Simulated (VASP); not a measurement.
# Electron bands of LaZnSbO

LaZnSbO (space group P4/nmm, No. 129); a = 4.246 Å and c = 9.666 Å. These bands were calculated in VASP with the LDA functional (7 × 7 × 3 k-points). Dots are the computed points. Zero is the Fermi level.

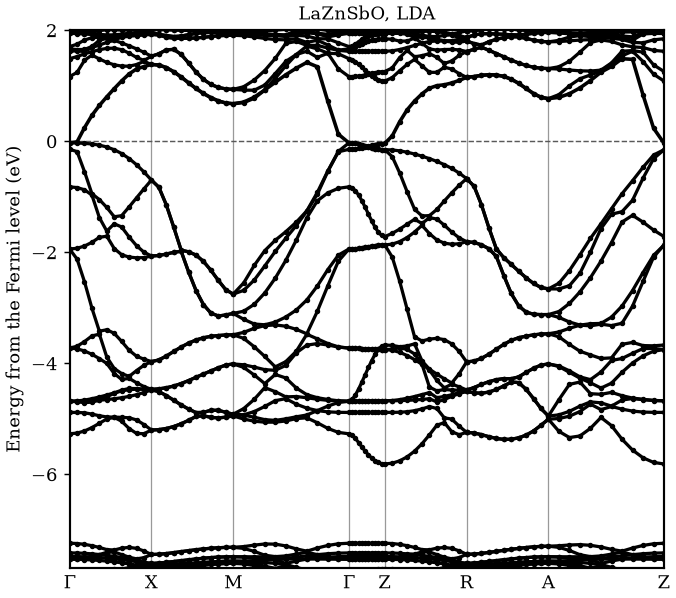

There is no gap: one band passes through the Fermi level on the path. It runs from −0.09 eV between Z and Γ (about 45 % of the way from Z) to 1.49 eV between Z and A (about 36 % of the way from Z). Spin–orbit coupling is left out; with Sb in the crystal it would split and shift some of these bands, gaps included.

Run time: 98 s on 8 MPI ranks of Intel Xeon 6975P-C (Granite Rapids), shared host (VASP, SCF and bands, LDA, LaZnSbO, 8 atoms, k-mesh 7×7×3, cutoff 520 eV).
